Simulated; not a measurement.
Geometry relaxation, with input and output: Ti (part 1 of 2)

The run: geometry relaxation of Ti (slab, 6 atoms in the cell). Method and program: DFT PBE, scalar-relativistic, plane waves, PAW, PAW set soft_1, no spin polarisation.

The structure derives from a Materials Project entry. The input holds or restrains some coordinates. Forces given for the steps count only the free coordinates. Figures and captions count atoms from 1; the log counts them from 0 in places.

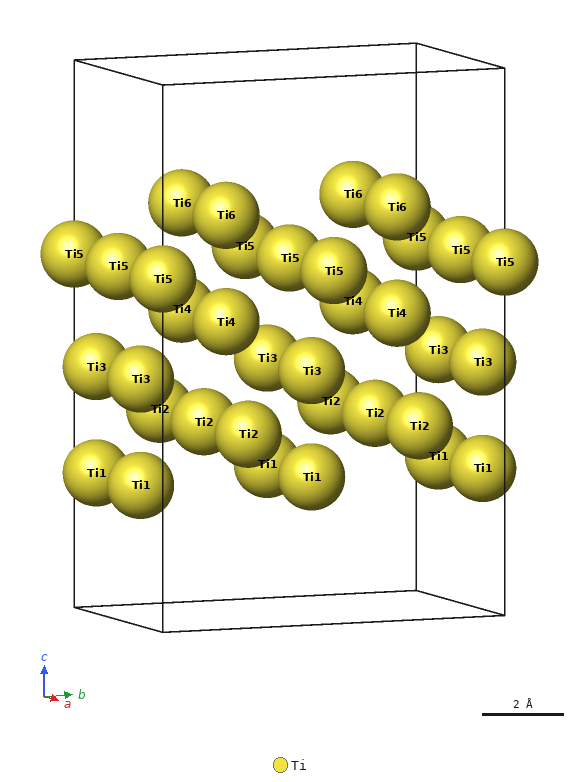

*The input geometry (spheres-only view of the 2 × 2 repeat of the cell, with the vacuum cut short, seen slightly off an axis; atoms are numbered from 1 in the order of the input). An atom can appear more than once, as a periodic image.*

Input:
```yaml
crystal:
  lattice:
    - [2.8319727849, 0.0, 0.0]
    - [0.0, 4.5793473376, 0.0]
    - [0.0, 0.0, 20.6097185452]
  atoms:
    - { symbol: Ti, position: [0.5, 0.0, 0.3396455893] }
    - { symbol: Ti, position: [0.0, 0.5, 0.4037873536] }
    - { symbol: Ti, position: [0.5, 0.0, 0.4679291179] }
    - { symbol: Ti, position: [0.5, 0.5, 0.5320708821] }
    - { symbol: Ti, position: [0.0, 0.0, 0.5962126464] }
    - { symbol: Ti, position: [0.5, 0.5, 0.6603544107] }
basis:
  ecutwfc: 420
kpoints:
  mp_grid: { grid: [10, 6, 1] }
hamiltonian:
  xc: pbe
  pseudopotentials: { kind: paw, paw: { folder: soft_1 } }
scf:
  occupations: { method: gaussian, width: 0.1 }
output:
  forces: true
  eigenvalues: true
relax:
  adjacent_minimum: "off"
  f_tol: 0.03
  max_steps: 50
  constraints: [{ sites: [0, 1, 2] }]
efield:
  axis: 3
  dipole_correction: true
  ramp_width: 0.04
```

Machine: 2 threads of Arm Neoverse V1, 24 GiB of memory available, shared host.

Run as:
```bash
dft run input.yaml --threads 2 --pin off --max-ram 6144MiB --backend cpu --events-out ev --progress --plain --runs-dir out
```

Log:
```
Engine: dft, aarch64-unknown-linux-gnu
Pseudopotentials: kind: paw
Pseudopotential: Ti, paw, valence charge 12, recommended cutoff 420 eV (normal), [file]
Functional definition: PBE
  parameter kappa = 0.804
  parameter beta = 0.06672455060314922
  exchange = pbe_x(kappa = kappa, mu = beta*pi^2/3)
  correlation = pbe_c(beta = beta)
Crystal: 6 atoms, lattice volume = 267.279 Å³
Basis set: ecut = 420 eV, 5207 PW (Γ), exchange–correlation on 40×64×288 points (8 copies of the dense FFT grid, shifted against one another)
Bands: 44, of which v1, the nominal top of the filled ones, is band 36 counted from 1 (35 counted from 0)
Symmetry: 4 space group operations
k-points: 24 of 60
Non-local potential: Ti, projectors of the file, l = 0: 3, l = 1: 2, l = 2: 3, l = 3: 1
PAW form: soft (Blöchl's): semilocal exchange-correlation on the pseudo side does not see the compensation charge
PAW one-centre angular grid: Ti, 590 points (default); XC on 64 Gauss nodes
Initial density: superposition of atomic densities (neutral atoms: chi_scale 0, normalization atom)
Initial wavefunctions: pseudopotential atomic-orbital guess
Functional: x = pbe(κ = 0.804, μ = 0.2195149727645171), c = pbe(β = 0.06672455060314922)
SCF iter   1: F=—  HF=-15000.622139 eV  |F-HF|=—  |Δ(HF+E_count)|=         —  Δρ=6.01e-2  dr2=9.30e1  ethr=3.10e-3  p=0.000 e·Å  D=5.06e-14 V/Å  ΔV_dip=-0.00 eV  dr2_dipole=4.12e-7  V_vac-E_F(+/−)=7.92/7.92 eV  ⟨swp⟩=9.5  Hψ=4919  notcnv=0
efield: sawtooth ramp at fractional position 0.9800 (placed from the atoms, in the widest stretch of the axis that holds none; the zero of the levels goes with the place), width 0.0400; the density the first Hamiltonian is built on has a dipole p = 0.000 e·Å; the dipole correction subtracts the counter field D = 5.06e-14 V/Å, which shifts the + side's vacuum level by -0.00 eV against the − side's; the planar-averaged density in the ramp window peaks in size at 8.5e-7 e/Å³
preconditioner: auto → LDOS  [metal: Δε(μ)=0.021 eV  Ē_g=2.657 eV  σ=0.100 eV  W_gap=0.12  n_scr=36 (ndim 8)  ℏωp=11.1 eV  f_vac=0.494  D(μ)=10.02/eV (n_scr^D=64)  β→1.0]
SCF iter   2: F=—  HF=-14997.285690 eV  |F-HF|=—  |Δ(HF+E_count)|=    3.34e0  Δρ=5.85e-2  dr2=8.48e1  ethr=3.10e-3  p=-0.000 e·Å  D=-2.58e-6 V/Å  ΔV_dip=0.00 eV  dr2_dipole=1.49e-5  V_vac-E_F(+/−)=0.99/0.99 eV  ⟨swp⟩=7.7  Hψ=4316  notcnv=0  defer=34
SCF iter   3: F=—  HF=-14994.422283 eV  |F-HF|=—  |Δ(HF+E_count)|=    2.86e0  Δρ=1.38e-2  dr2=1.00e0  ethr=3.10e-3  p=-0.000 e·Å  D=-2.58e-5 V/Å  ΔV_dip=0.00 eV  dr2_dipole=4.79e-8  V_vac-E_F(+/−)=3.98/3.98 eV  ⟨swp⟩=5.9  Hψ=3029  notcnv=0  defer=23
SCF iter   4: F=—  HF=-14994.411606 eV  |F-HF|=—  |Δ(HF+E_count)|=   1.07e-2  Δρ=4.63e-3  dr2=1.94e-1  ethr=1.39e-3  p=-0.000 e·Å  D=-4.44e-5 V/Å  ΔV_dip=0.00 eV  dr2_dipole=3.87e-8  V_vac-E_F(+/−)=3.73/3.73 eV  ⟨swp⟩=3.6  Hψ=1572  notcnv=0  defer=16
SCF iter   5: F=—  HF=-14994.413183 eV  |F-HF|=—  |Δ(HF+E_count)|=   1.58e-3  Δρ=2.16e-3  dr2=3.71e-2  ethr=2.70e-4  p=-0.000 e·Å  D=-1.79e-5 V/Å  ΔV_dip=0.00 eV  dr2_dipole=2.77e-8  V_vac-E_F(+/−)=3.40/3.40 eV  ⟨swp⟩=2.7  Hψ=1584  notcnv=0  defer=17
SCF iter   6: F=—  HF=-14994.416906 eV  |F-HF|=—  |Δ(HF+E_count)|=   3.72e-3  Δρ=1.06e-3  dr2=1.87e-2  ethr=5.15e-5  p=0.000 e·Å  D=4.26e-6 V/Å  ΔV_dip=-0.00 eV  dr2_dipole=6.91e-12  V_vac-E_F(+/−)=3.32/3.32 eV  ⟨swp⟩=1.8  Hψ=1142  notcnv=0  defer=17
SCF iter   7: F=—  HF=-14994.416437 eV  |F-HF|=—  |Δ(HF+E_count)|=   4.70e-4  Δρ=2.30e-4  dr2=2.94e-4  ethr=2.60e-5  p=0.000 e·Å  D=2.16e-6 V/Å  ΔV_dip=-0.00 eV  dr2_dipole=3.23e-9  V_vac-E_F(+/−)=3.36/3.36 eV  ⟨swp⟩=1.7  Hψ=1101  notcnv=0  defer=17
SCF iter   8: F=—  HF=-14994.416511 eV  |F-HF|=—  |Δ(HF+E_count)|=   7.46e-5  Δρ=1.19e-4  dr2=9.94e-5  ethr=4.08e-7  p=-0.000 e·Å  D=-1.56e-6 V/Å  ΔV_dip=0.00 eV  dr2_dipole=1.60e-9  V_vac-E_F(+/−)=3.38/3.38 eV  ⟨swp⟩=3.2  Hψ=1561  notcnv=0  defer=17
SCF iter   9: F=-14994.416518 eV  HF=-14994.416517 eV  |F-HF|=4.45e-7  |Δ(HF+E_count)|=   6.04e-6  Δρ=4.65e-5  dr2=8.06e-6  ethr=3.12e-8  p=-0.000 e·Å  D=-5.30e-7 V/Å  ΔV_dip=0.00 eV  dr2_dipole=4.03e-11  V_vac-E_F(+/−)=3.39/3.39 eV  ⟨swp⟩=14.7  Hψ=5851  notcnv=0
SCF 1 converged in 9 iterations: F = -14994.416518 eV  dr2 = 8.06e-6
  greatest PAW one-centre occupation: 0.999 electrons in one spin orbital (limit 2), on the Ti atom at site 1 (counted from 0), in its partial waves of l = 0
relax step   1: F+E_penalty+E_count = -14994.41651784 eV  Δ(F+E_penalty+E_count) = +0.000e0 eV  max|allowed force component| = 3.566e-1 eV/Å  Δτ_max = 0.0000 Å  (9 SCF iters, dr2 threshold 2.25e-5 eV, accepted)
Initial density: handed on by an earlier stage of this run
Initial wavefunctions: those handed on with the density
iter 1 solved again at ethr=4.57e-4 eV; its pass at ethr=3.10e-3 eV (dr2=3.29e-1 eV) is discarded
SCF iter   1: F=—  HF=-14994.446329 eV  |F-HF|=—  |Δ(HF+E_count)|=         —  Δρ=5.50e-3  dr2=3.69e-1  ethr=4.57e-4  p=-0.000 e·Å  D=-1.21e-6 V/Å  ΔV_dip=0.00 eV  dr2_dipole=4.20e-2  V_vac-E_F(+/−)=3.40/3.40 eV  ⟨swp⟩=1.2  Hψ=3226  notcnv=0  defer=14
efield: sawtooth ramp at fractional position 0.9800 (handed on by an earlier solve), width 0.0400; the density the first Hamiltonian is built on has a dipole p = -0.000 e·Å; the dipole correction subtracts the counter field D = -1.21e-6 V/Å, which shifts the + side's vacuum level by +0.00 eV against the − side's; the planar-averaged density in the ramp window peaks in size at 3.8e-6 e/Å³
eigensolver tolerance schedule calibrated: the retry pair's looser diagonalisation under-reported the residual by θ = 0.11 (0.13/decade); ethr = c·dr2/N_el runs at the constant in force after the calibration composes with the one it found (an armed cap, an earlier calibration), c = 5.9e-2
preconditioner: auto → LDOS  [metal: Δε(μ)=0.004 eV  Ē_g=2.108 eV  σ=0.100 eV  W_gap=0.02  n_scr=36 (ndim 8)  ℏωp=11.1 eV  f_vac=0.517  D(μ)=9.73/eV (n_scr^D=64)  β→1.0]
SCF iter   2: F=—  HF=-14994.432560 eV  |F-HF|=—  |Δ(HF+E_count)|=   1.38e-2  Δρ=2.68e-3  dr2=4.48e-2  ethr=3.03e-4  p=0.003 e·Å  D=2.32e-3 V/Å  ΔV_dip=-0.05 eV  dr2_dipole=1.97e-3  V_vac-E_F(+/−)=3.34/3.39 eV  ⟨swp⟩=2.2  Hψ=1501  notcnv=0  defer=14
SCF iter   3: F=—  HF=-14994.429888 eV  |F-HF|=—  |Δ(HF+E_count)|=   2.67e-3  Δρ=8.40e-4  dr2=5.33e-3  ethr=3.69e-5  p=-0.002 e·Å  D=-1.13e-3 V/Å  ΔV_dip=0.02 eV  dr2_dipole=2.49e-4  V_vac-E_F(+/−)=3.41/3.39 eV  ⟨swp⟩=2.4  Hψ=1843  notcnv=0  defer=14
SCF iter   4: F=—  HF=-14994.429364 eV  |F-HF|=—  |Δ(HF+E_count)|=   5.24e-4  Δρ=2.81e-4  dr2=4.56e-4  ethr=4.38e-6  p=-0.003 e·Å  D=-1.81e-3 V/Å  ΔV_dip=0.04 eV  dr2_dipole=1.80e-4  V_vac-E_F(+/−)=3.43/3.39 eV  ⟨swp⟩=2.3  Hψ=1733  notcnv=0  defer=14
SCF iter   5: F=—  HF=-14994.429437 eV  |F-HF|=—  |Δ(HF+E_count)|=   7.32e-5  Δρ=1.13e-4  dr2=3.24e-5  ethr=3.75e-7  p=-0.004 e·Å  D=-2.51e-3 V/Å  ΔV_dip=0.05 eV  dr2_dipole=1.81e-7  V_vac-E_F(+/−)=3.44/3.39 eV  ⟨swp⟩=2.0  Hψ=1366  notcnv=0  defer=14
iter 6 did not close the SCF: its close was put off until two iterations running show no level that it waits for move by more than its bar (scf_convergence_deferred on its scf_iter line)
SCF iter   6: F=-14994.429471 eV  HF=-14994.429468 eV  |F-HF|=2.41e-6  |Δ(HF+E_count)|=   3.09e-5  Δρ=4.26e-5  dr2=5.67e-6  ethr=6.54e-9  p=-0.004 e·Å  D=-2.90e-3 V/Å  ΔV_dip=0.06 eV  dr2_dipole=1.19e-7  V_vac-E_F(+/−)=3.45/3.39 eV  ⟨swp⟩=12.6  Hψ=4999  notcnv=0
iter 7 did not close the SCF: its close was put off until two iterations running show no level that it waits for move by more than its bar (scf_convergence_deferred on its scf_iter line)
SCF iter   7: F=-14994.429472 eV  HF=-14994.429473 eV  |F-HF|=3.69e-7  |Δ(HF+E_count)|=   4.66e-6  Δρ=1.30e-5  dr2=7.27e-7  ethr=4.67e-9  p=-0.005 e·Å  D=-3.11e-3 V/Å  ΔV_dip=0.06 eV  dr2_dipole=8.74e-8  V_vac-E_F(+/−)=3.45/3.39 eV  ⟨swp⟩=3.5  Hψ=3904  notcnv=0
SCF iter   8: F=-14994.429473 eV  HF=-14994.429473 eV  |F-HF|=6.02e-8  |Δ(HF+E_count)|=   2.60e-7  Δρ=3.41e-6  dr2=6.48e-8  ethr=5.99e-10  p=-0.005 e·Å  D=-3.15e-3 V/Å  ΔV_dip=0.07 eV  dr2_dipole=1.93e-8  V_vac-E_F(+/−)=3.45/3.39 eV  ⟨swp⟩=1.8  Hψ=2995  notcnv=0
SCF 2 converged in 8 iterations: F = -14994.429473 eV  dr2 = 6.48e-8
relax step   2: F+E_penalty+E_count = -14994.42947298 eV  Δ(F+E_penalty+E_count) = -1.296e-2 eV  max|allowed force component| = 1.257e-1 eV/Å  Δτ_max = 0.0836 Å  (8 SCF iters, dr2 threshold 7.95e-6 eV, accepted)
SCF iter   1: F=—  HF=-14994.433461 eV  |F-HF|=—  |Δ(HF+E_count)|=         —  Δρ=1.72e-3  dr2=3.40e-2  ethr=1.00e-3  p=-0.005 e·Å  D=-3.15e-3 V/Å  ΔV_dip=0.07 eV  dr2_dipole=4.83e-3  V_vac-E_F(+/−)=3.45/3.38 eV  ⟨swp⟩=2.8  Hψ=1825  notcnv=0  defer=12
efield: sawtooth ramp at fractional position 0.9800 (handed on by an earlier solve), width 0.0400; the density the first Hamiltonian is built on has a dipole p = -0.005 e·Å; the dipole correction subtracts the counter field D = -3.15e-3 V/Å, which shifts the + side's vacuum level by +0.07 eV against the − side's; the planar-averaged density in the ramp window peaks in size at 2.7e-6 e/Å³
preconditioner: auto → LDOS  [metal: Δε(μ)=0.034 eV  Ē_g=2.102 eV  σ=0.100 eV  W_gap=0.19  n_scr=36 (ndim 8)  ℏωp=11.1 eV  f_vac=0.516  D(μ)=9.53/eV (n_scr^D=64)  β→1.0]
SCF iter   2: F=—  HF=-14994.431738 eV  |F-HF|=—  |Δ(HF+E_count)|=   1.72e-3  Δρ=7.95e-4  dr2=2.49e-3  ethr=4.73e-5  p=-0.004 e·Å  D=-2.63e-3 V/Å  ΔV_dip=0.05 eV  dr2_dipole=1.07e-4  V_vac-E_F(+/−)=3.44/3.39 eV  ⟨swp⟩=1.8  Hψ=1343  notcnv=0  defer=16
SCF iter   3: F=—  HF=-14994.431601 eV  |F-HF|=—  |Δ(HF+E_count)|=   1.37e-4  Δρ=2.16e-4  dr2=2.73e-4  ethr=3.46e-6  p=-0.004 e·Å  D=-2.68e-3 V/Å  ΔV_dip=0.06 eV  dr2_dipole=3.94e-5  V_vac-E_F(+/−)=3.44/3.38 eV  ⟨swp⟩=2.1  Hψ=1562  notcnv=0  defer=16
SCF iter   4: F=—  HF=-14994.431607 eV  |F-HF|=—  |Δ(HF+E_count)|=   5.71e-6  Δρ=5.07e-5  dr2=9.88e-6  ethr=3.79e-7  p=-0.004 e·Å  D=-2.66e-3 V/Å  ΔV_dip=0.05 eV  dr2_dipole=2.61e-7  V_vac-E_F(+/−)=3.44/3.38 eV  ⟨swp⟩=2.0  Hψ=1449  notcnv=0  defer=16
SCF iter   5: F=—  HF=-14994.431608 eV  |F-HF|=—  |Δ(HF+E_count)|=   1.21e-6  Δρ=1.73e-5  dr2=1.05e-6  ethr=1.37e-9  p=-0.004 e·Å  D=-2.68e-3 V/Å  ΔV_dip=0.06 eV  dr2_dipole=2.00e-7  V_vac-E_F(+/−)=3.44/3.38 eV  ⟨swp⟩=12.4  Hψ=5247  notcnv=0
SCF iter   6: F=-14994.431609 eV  HF=-14994.431609 eV  |F-HF|=7.03e-8  |Δ(HF+E_count)|=   6.61e-7  Δρ=5.92e-6  dr2=1.13e-7  ethr=1.37e-9  p=-0.004 e·Å  D=-2.67e-3 V/Å  ΔV_dip=0.06 eV  dr2_dipole=7.20e-9  V_vac-E_F(+/−)=3.44/3.38 eV  ⟨swp⟩=5.3  Hψ=3652  notcnv=0
SCF 3 converged in 6 iterations: F = -14994.431609 eV  dr2 = 1.13e-7
relax step   3: F+E_penalty+E_count = -14994.43160885 eV  Δ(F+E_penalty+E_count) = -2.136e-3 eV  max|allowed force component| = 4.326e-2 eV/Å  Δτ_max = 0.0343 Å  (6 SCF iters, dr2 threshold 9.88e-7 eV, accepted)
```
